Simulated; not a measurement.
# Charge state −2 of C_O in ThSO (P4/nmm), part 2 of 2

Wanted: the geometry of C_O at charge −2 in ThSO (P4/nmm), and the states that it brings. We take a cell of 48 host atoms with 1 O taken out and 1 C put in.

Plane-wave PAW DFT, r2SCAN; relaxation and single points of a defect supercell at fixed charge in a uniform background.

So far: The starting structure; Relaxing the atoms, r2SCAN.

## (3) Single point on the relaxed structure

Level of this step: plane-wave PAW DFT, r2SCAN; single point of a charged defect supercell on the structure relaxed with r2SCAN.

Defect states can disperse in a cell of this size, so the energy is taken again at a 2×2×2 shifted mesh, on the relaxed structure. This run also reports how far each state near the gap is spread.

The sampling is now a 2×2×2 shifted mesh.

qm2.point/input.yaml reads:

```yaml
crystal:
  checkpoint: "../qm2.relax.run"
  host: checkpoint
total_charge: -2
basis:
  ecutwfc: 500
  xc_grid: 2
hamiltonian:
  xc: r2scan
kpoints:
  mp_grid: { grid: [2, 2, 2], shift: [0.5, 0.5, 0.5] }
scf:
  occupations: { method: fermi_dirac, width: 0.01 }
  max_iter: 80
output:
  forces: true
  eigenvalues: true
  charged_corrections:
    epsilon: [7.75, 7.75, 7.21]
    static_epsilon: [26.59, 26.59, 20.78]
    defect_position: [0.5, 0.5, 0.5]
  eigenstates: { localisation: true }
  populations: true
checkpoint:
  read: "../qm2.relax.run"
  write: "../qm2.point.run"
  compress: false
  write_wavefunctions: false
  write_every: 100000
```

On the command line:

```sh
$ dft run input.yaml --threads 4 --pin off --max-ram 7536MiB --backend cpu --events-out ev --progress --plain --runs-dir out
```

Numbers of over 12 decimals in the logs are rounded to 6 here.

Log:

```text
[...]
crystal.checkpoint: the structure is that of <dir>, a `relax` run, at its step 5: its result, under r2scan at a charge of -2 e; 48 atoms read, 0 with a starting moment; crystal.structure_sha256 for this input is
Th: projections on atomic orbitals take those of the free atom [Xe 4f14 5d10] 5f0 6s2 6p6 6d2 7s2, of charge +0.00 (hamiltonian.pseudopotentials.projection_atoms); [...]
[...]
Crystal: 48 atoms, lattice volume = 856.856 Å³
Basis set: ecut = 500 eV, 21777 PW (Γ), exchange–correlation on 120×120×200 points (8 copies of the dense FFT grid, shifted against one another)
Bands: 240, of which v1, the nominal top of the filled ones, is band 192 counted from 1 (191 counted from 0)
Symmetry: 1 space group operations
[...]
k-points: 4 of 8 (time reversal used)
[...]
Stability of the state it starts from, as read at its close in the unpolarized treatment: not read negative (Ritz values of 1 − χ₀K, real part plus size of imaginary part, from 0.96 to 1.8, by its mixing steps under no symmetry)
[...]
SCF iter   8: F=-235274.205174 eV  HF=-235274.205174 eV  |F-HF|=1.18e-8  |Δ(HF+E_count)|=   1.58e-8  Δρ=1.57e-6  dr2=1.90e-8  dr2_τ=2.70e-9  ethr=2.60e-11  ⟨swp⟩=4.2  Hψ=2874  notcnv=0
SCF 1 converged in 8 iterations: F = -235274.205174 eV  dr2 = 1.90e-8
[...]
SCF converged after 8 iterations
Free energy (F): -235274.205174 eV
[...]
Internal energy: -235274.205174 eV  (E = F + TS)
E sigma→0 (E₀):  -235274.205174 eV
Fermi energy:    13.342857 eV
[...]
--- Forces (eV/Å), atoms counted from 1 ---
  atom   1  Th     0.04505249     0.00127486     0.01305213
  atom   2  Th     0.00000238     0.00451000     0.05011777
  [... 9 atoms left out ...]
  atom  12  O     -0.01593179    -0.01883194     0.00060151
  atom  13  Th     0.02086586    -0.00016595     0.01020800
  [... 10 atoms left out ...]
  atom  24  O     -0.01872508     0.01738295     0.00319894
  [... 7 atoms left out ...]
  atom  32  Th     0.00131245     0.02013992    -0.00952073
  [... 3 atoms left out ...]
  atom  36  O      0.01760479    -0.01687857    -0.00071003
  atom  37  Th    -0.02454668    -0.00110818     0.01146359
  [... 6 atoms left out ...]
  atom  44  Th     0.00020808    -0.02229915    -0.00972835
  [... 1 atom left out ...]
  atom  46  S     -0.04530076     0.00141424     0.05989957
  atom  47  C      0.00177760     0.00073180    -0.00347483
  atom  48  O      0.01999956     0.01662380    -0.00113454
  max |Σ_I F_I| component: 1.77e-3 eV/Å
[...]
F Makov-Payne    = n/a  (the rows are of the electrons' constant alone; dft place-levels tells what screens the charge)
[...]
--- Band table (eV) ---
[...]
[... further k-points left out ...]
--- Löwdin populations: 48 sites ---
  site symbol       q [e]
     0     Th     11.1195
     1     Th     11.1246
  [... 9 atoms left out ...]
    11      O      6.5207
    12     Th     11.1955
  [... 10 atoms left out ...]
    23      O      6.5207
  [... 7 atoms left out ...]
    31     Th     11.1957
  [... 3 atoms left out ...]
    35      O      6.5208
    36     Th     11.1956
  [... 6 atoms left out ...]
    43     Th     11.1955
  [... 1 atom left out ...]
    45      S      6.3674
    46      C      4.5456
    47      O      6.5207
  spilling = 0.002894 (of n_electrons = 384.000000)
```

It took 1.9 min on 4 threads of Arm Neoverse V1, shared host; peak memory 5.1 GiB.

Reading the cycles: dr2 is the Hartree energy of the density residual (eV), the measure of convergence; HF is the Harris–Foulkes estimate of the energy, which meets the free energy F at convergence.

Under r2SCAN at a 2×2×2 shifted mesh the largest force component on this structure is 0.10 eV/Å, so it isn't at rest in these settings.

States next to the filling edge at the first k-point, on the run's own zero (eigenstates.tsv). The participation number counts the atoms that a state is spread over, of 48; bands count from 0.

```csv
spin,band,energy (eV),occupation,participation,largest share on,share
both,186,11.468,2.00,26.8,S10,0.06
both,187,11.596,2.00,27.0,S46,0.06
both,188,11.643,2.00,26.8,S10,0.06
both,189,12.339,2.00,4.7,C47,0.44
both,190,12.530,2.00,4.9,C47,0.43
both,191,12.570,2.00,5.0,C47,0.43
both,192,14.116,0.00,22.7,Th2,0.07
both,193,14.534,0.00,31.2,Th7,0.05
both,194,14.948,0.00,28.7,Th25,0.06
both,195,15.117,0.00,13.4,Th2,0.10
both,196,15.118,0.00,13.3,Th14,0.10
```

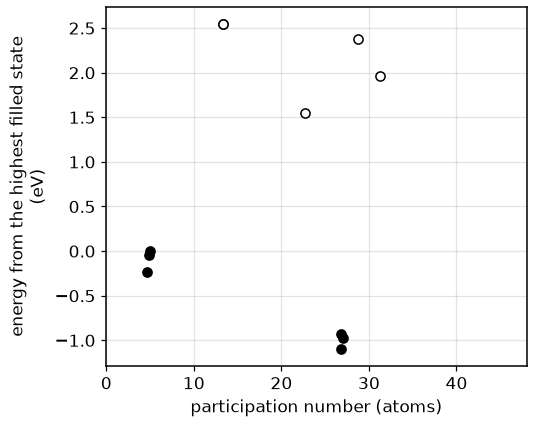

States next to the filling edge at the first k-point: energy against spread. Filled marks are occupied, open marks empty.

Under r2SCAN at the first k-point of a 2×2×2 shifted mesh, the highest filled state is spread over 5 of 48 atoms, and the lowest empty one, 1.55 eV above it, is spread over 23 of 48 atoms.

Löwdin populations of the atoms near the centre, and their excess over far atoms of the same element, which can also hold differences between inequivalent host sites (the log counts sites from 0):

```csv
atom,distance from the centre (Å),electrons,excess
C47,0.01,4.546,-
Th37,2.33,11.196,0.070
Th44,2.33,11.195,0.070
Th32,2.34,11.196,0.070
Th13,2.34,11.196,0.070
O48,2.87,6.521,-0.015
O36,2.87,6.521,-0.015
O24,2.88,6.521,-0.015
```

From the caveats of place-levels on the r2SCAN run of this state at a 2×2×2 shifted mesh, each cut to its opening words:

- charge −2: it parts from the run at its places by a charge that spreads by about 2 Å along one vector (1.4 Å or more is wide), by its potential at epsilon [7.75, 7.75, [...]
- charge −2: its alignment with the host at atomic sites is doubtful: the mean over the far sites moves by +0.0644 eV from their farther parts to their nearer, more than [...]
- charge −2: its displacements don't fall off away from the defect: farther atoms stand 0.044 Å off the host's places

## (4) Outcome

```yaml
charge: −2
total_moment: none, the run has no spin polarisation
energy_gained_in_the_first_finished_relaxation_of_this_state_as_set_up: 1.17 eV, from the randomly displaced start
largest_displacement_from_the_ideal_sites: 0.07 Å
neighbours_of_c47: Th 2.33, Th 2.34, Th 2.34, Th 2.34, O 2.87, O 2.87, O 2.87, O 2.87 Å
move_of_c47_off_its_site: 0.00 Å
highest_filled_state_at_the_first_k_point: spread over 5 of 48 atoms
lowest_empty_state_at_the_first_k_point: 1.55 eV above it, spread over 23 of 48 atoms
```

What this shows: At charge −2 the cell relaxes by 1.17 eV from its start (a figure that depends in part on that start) in its first finished relaxation; after the last one (r2SCAN) atoms stand up to 0.07 Å from the ideal sites; at the first k-point the highest filled state is spread over 5 of 48 atoms and the lowest empty one lies 1.55 eV above it. place-levels (r2SCAN) holds charge −2 at 0 μB (lowest) and 2 μB (1.26 eV over the lowest), and puts (−1/−2) at 0.91 eV above the valence top, with a gap of 1.51 eV. The energy fell by 1.168 eV from the randomly displaced start; against the sites as typed, S27 ends farthest off, by 0.07 Å, once the mean shift is taken out. Against a neutral run at the same places, place-levels reads the difference in charge as wide (1.99 Å where it is widest against the cell, wide from 1.38 Å); the carrier so read can be that of either run. Limits: the images are only 8.0 Å apart; r2SCAN makes the gap too small and tends to spread out bound carriers; spin–orbit coupling, which can matter with heavy atoms, is left out; force components of up to 0.10 eV/Å remain in a run at the final settings.

[Logs are printed without paths, hosts, clocks, repeated set-up lines and the standing remarks that a program may print on its own settings, such as how far it seeks lower states.]

[Hosts, paths, dates, database ids (printed as entryN), source tags and the programs' standing remarks are cut or masked in the printed files.]

[A defect's name tells the site on which it was built; relaxed atoms can leave that site.]

[For some hosts the program warned that the k-mesh of the response run may be too coarse for force constants and the static dielectric constant; such warnings are not shown here.]
